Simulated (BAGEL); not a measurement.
**C2H6O (dimethyl ether): B3LYP/cc-pVDZ (density fitting with cc-pvqz-jkfit)**

Aim: the energy change on altering one bond length of C2H6O (dimethyl ether) at B3LYP/cc-pVDZ (density fitting with cc-pvqz-jkfit), from 2 runs. 

The calculation is run with BAGEL 1.2.2.

**What was measured.**

NIST CCCBDB quotes, for the gas: dipole moment 1.3 D.

The runs below are set against these values where they give the same quantity.

### Step 1. The system as given

C2H6O: 9 atoms, total charge 0, spin state singlet. As SMILES, `COC`. Geometry: relaxed at PBE0-D4/def2-TZVP.

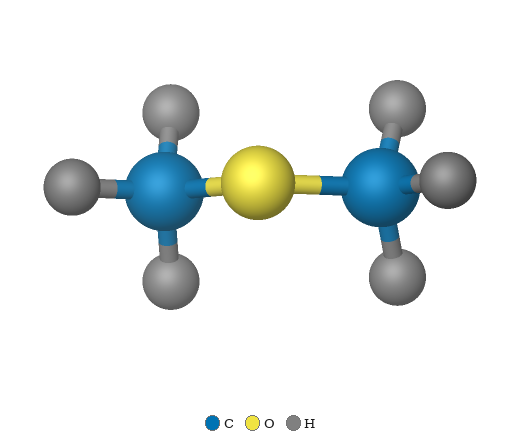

Viewed from a chosen angle; carbon blue, oxygen yellow, hydrogen grey.

### Step 2. The energy at B3LYP/cc-pVDZ (density fitting with cc-pvqz-jkfit)

Contents of input.json:

```json
{ "bagel": [

{
  "title": "molecule",
  "basis": "cc-pvdz.json",
  "df_basis": "cc-pvqz-jkfit",
  "angstrom": true,
  "geometry": [
    { "atom": "C", "xyz": [      -0.413190,       0.872670,      -0.645330 ] },
    { "atom": "O", "xyz": [       0.563380,      -0.127830,      -0.595980 ] },
    { "atom": "C", "xyz": [       0.479050,      -0.887610,       0.575660 ] },
    { "atom": "H", "xyz": [      -1.427650,       0.449000,      -0.618190 ] },
    { "atom": "H", "xyz": [      -0.283130,       1.417120,      -1.580990 ] },
    { "atom": "H", "xyz": [      -0.312930,       1.577090,       0.193180 ] },
    { "atom": "H", "xyz": [      -0.493490,      -1.394000,       0.659910 ] },
    { "atom": "H", "xyz": [       1.266920,      -1.640470,       0.540090 ] },
    { "atom": "H", "xyz": [       0.621040,      -0.265980,       1.471640 ] }
  ]
},

{
  "title": "ks",
  "xc_func": "b3lyp"
},

{
  "title": "print",
  "file": "orbitals.molden",
  "orbitals": true
}

]}
```

The basis set cc-pVDZ is read from a file made from the Basis Set Exchange's data (not shown).

Launch:

```bash
$ BAGEL_NUM_THREADS=1 BAGEL input.json > input.out
```

The program printed:

```text
* using 1 threads per process

  ===============================================================
  ===============================================================

  *** Geometry ***

  { "atom" : "C", "xyz" : [     -0.780816,      1.649107,     -1.219497 ] },
  { "atom" : "O", "xyz" : [      1.064634,     -0.241564,     -1.126239 ] },
  { "atom" : "C", "xyz" : [      0.905273,     -1.677340,      1.087840 ] },
  { "atom" : "H", "xyz" : [     -2.697868,      0.848487,     -1.168210 ] },
  { "atom" : "H", "xyz" : [     -0.535038,      2.677969,     -2.987638 ] },
  { "atom" : "H", "xyz" : [     -0.591352,      2.980268,      0.365057 ] },
  { "atom" : "H", "xyz" : [     -0.932561,     -2.634278,      1.247049 ] },
  { "atom" : "H", "xyz" : [      2.394132,     -3.100039,      1.020622 ] },
  { "atom" : "H", "xyz" : [      1.173596,     -0.502629,      2.780997 ] },

  Number of auxiliary basis functions:      624

  Since a DF basis is specified, we compute 2- and 3-index integrals:
    o Being stored without compression. Storage requirement is 0.026 GB

  Number of basis functions:       72
  Number of electrons      :       26

    * METHOD: MOLECULE                             0.37

  *** Kohn-Sham DFT ***

    * Removing 15962 points whose weight is below 1.00e-10
    * Grid points: 118192

  === Nuclear Repulsion ===
    84.3554966651

       - DIIS with orbital gradients will be used.

  === KS iteration (b3lyp / cc-pvdz.json) ===
      0       -131.41309890          0.13687719           0.28
      1       -128.85879287          0.15541697           0.26
      2       -128.16913069          0.26369487           0.27
      3       -146.69917680          0.13299869           0.27
      4       -152.87436592          0.07095620           0.27
      5       -154.54510060          0.03664396           0.27
      6       -154.57383665          0.03064090           0.27
      7       -154.98933293          0.01024864           0.27
      8       -155.02797927          0.00137862           0.27
      9       -155.02889484          0.00003926           0.27
     10       -155.02889579          0.00001712           0.27
     11       -155.02889589          0.00000431           0.27
     12       -155.02889590          0.00000243           0.27
     13       -155.02889590          0.00000034           0.27
     14       -155.02889590          0.00000013           0.27
     15       -155.02889590          0.00000001           0.27
     16       -155.02889590          0.00000000           0.27
    * SCF iteration converged.

    * Permanent dipole moment:
           (    0.301104,    -0.068318,    -0.318520) a.u.

    * METHOD: KS                                   5.20

    * METHOD: PRINT                                0.01

  ===============================================================
```

Wall time 5.7 s (1 thread of Arm Neoverse V1, shared host); peak memory 0.39 GiB.

### Step 3. The distorted shape

Contents of input.json:

```json
{ "bagel": [

{
  "title": "molecule",
  "basis": "cc-pvdz.json",
  "df_basis": "cc-pvqz-jkfit",
  "angstrom": true,
  "geometry": [
    { "atom": "C", "xyz": [      -0.493400,       0.309118,      -1.316157 ] },
    { "atom": "O", "xyz": [       0.483170,      -0.691382,      -1.266807 ] },
    { "atom": "C", "xyz": [       0.398840,      -1.451162,      -0.095167 ] },
    { "atom": "H", "xyz": [      -1.507860,      -0.114552,      -1.289017 ] },
    { "atom": "H", "xyz": [      -0.363340,       0.853568,      -2.251817 ] },
    { "atom": "H", "xyz": [      -0.312930,       1.577090,       0.193180 ] },
    { "atom": "H", "xyz": [      -0.573700,      -1.957552,      -0.010917 ] },
    { "atom": "H", "xyz": [       1.186710,      -2.204022,      -0.130737 ] },
    { "atom": "H", "xyz": [       0.540830,      -0.829532,       0.800813 ] }
  ]
},

{ "title": "ks", "xc_func": "b3lyp", "charge": 0 },

{ "title": "print", "file": "orbitals.molden", "orbitals": true }

]}
```

The basis set cc-pVDZ is read from a file made from the Basis Set Exchange's data (not shown).

Launch:

```bash
$ BAGEL_NUM_THREADS=1 BAGEL input.json > input.out
```

The program printed:

```text
* using 1 threads per process

  ===============================================================
  ===============================================================

  *** Geometry ***

  { "atom" : "C", "xyz" : [     -0.932391,      0.584148,     -2.487176 ] },
  { "atom" : "O", "xyz" : [      0.913059,     -1.306523,     -2.393918 ] },
  { "atom" : "C", "xyz" : [      0.753698,     -2.742299,     -0.179840 ] },
  { "atom" : "H", "xyz" : [     -2.849442,     -0.216472,     -2.435889 ] },
  { "atom" : "H", "xyz" : [     -0.686613,      1.613010,     -4.255317 ] },
  { "atom" : "H", "xyz" : [     -0.591352,      2.980268,      0.365057 ] },
  { "atom" : "H", "xyz" : [     -1.084136,     -3.699237,     -0.020630 ] },
  { "atom" : "H", "xyz" : [      2.242557,     -4.164998,     -0.247057 ] },
  { "atom" : "H", "xyz" : [      1.022021,     -1.567588,      1.513317 ] },

  Number of auxiliary basis functions:      624

  Since a DF basis is specified, we compute 2- and 3-index integrals:
    o Being stored without compression. Storage requirement is 0.026 GB

  Number of basis functions:       72
  Number of electrons      :       26

    * METHOD: MOLECULE                             0.37

  *** Kohn-Sham DFT ***

    * Removing 15010 points whose weight is below 1.00e-10
    * Grid points: 119144

  === Nuclear Repulsion ===
    82.0994498940

       - DIIS with orbital gradients will be used.

  === KS iteration (b3lyp / cc-pvdz.json) ===
      0       -131.29873765          0.13661087           0.28
      1       -128.47014861          0.14472039           0.27
      2       -128.03106034          0.25644769           0.27
      3       -144.81188892          0.13809199           0.27
      4       -151.86303098          0.07964591           0.27
      5       -153.81732534          0.05038883           0.27
      6       -154.25152747          0.03654984           0.27
      7       -154.63428070          0.02669734           0.27
      8       -154.91215597          0.00380730           0.27
      9       -154.91900226          0.00092703           0.27
     10       -154.91944788          0.00018912           0.27
     11       -154.91945426          0.00016865           0.27
     12       -154.91946717          0.00004307           0.27
     13       -154.91946784          0.00000933           0.27
     14       -154.91946788          0.00000369           0.27
     15       -154.91946789          0.00000096           0.27
     16       -154.91946789          0.00000016           0.27
     17       -154.91946789          0.00000009           0.27
     18       -154.91946789          0.00000004           0.27
     19       -154.91946789          0.00000003           0.27
     20       -154.91946789          0.00000000           0.27
    * SCF iteration converged.

    * Permanent dipole moment:
           (    0.269978,     0.527029,     0.064106) a.u.

    * METHOD: KS                                   6.28

    * METHOD: PRINT                                0.01

  ===============================================================
```

Run time: 6.9 s. Hardware: 1 thread of Arm Neoverse V1, shared host; peak memory 0.4 GiB.

### Step 4. Results

Level: B3LYP/cc-pVDZ (density fitting with cc-pvqz-jkfit).

```
                                                         quantity          value
                                        first shape: total energy  -155.02890 Eh
                                       first shape: dipole moment         1.13 D
                                         first shape: HOMO energy       -6.89 eV
                                         first shape: LUMO energy        1.68 eV
                                       first shape: HOMO–LUMO gap        8.57 eV
                                    distorted shape: total energy  -154.91947 Eh
                                   distorted shape: dipole moment         1.51 D
                                     distorted shape: HOMO energy       -6.80 eV
                                     distorted shape: LUMO energy       -1.50 eV
                                   distorted shape: HOMO–LUMO gap        5.30 eV
energy change with the C1–H6 bond stretched from 1.100 to 1.980 Å       2.978 eV
```

In words: With the C1–H6 bond stretched from 1.100 to 1.980 Å the energy rises by 2.98 eV (69 kcal/mol). The first shape isn't relaxed at this level, so the change isn't measured from a minimum. A restricted reference can't describe the breaking bond well at this length. Experiment gives 1.30 D for the dipole moment (NIST CCCBDB), so the computed value is 0.17 D (13 %) too low.
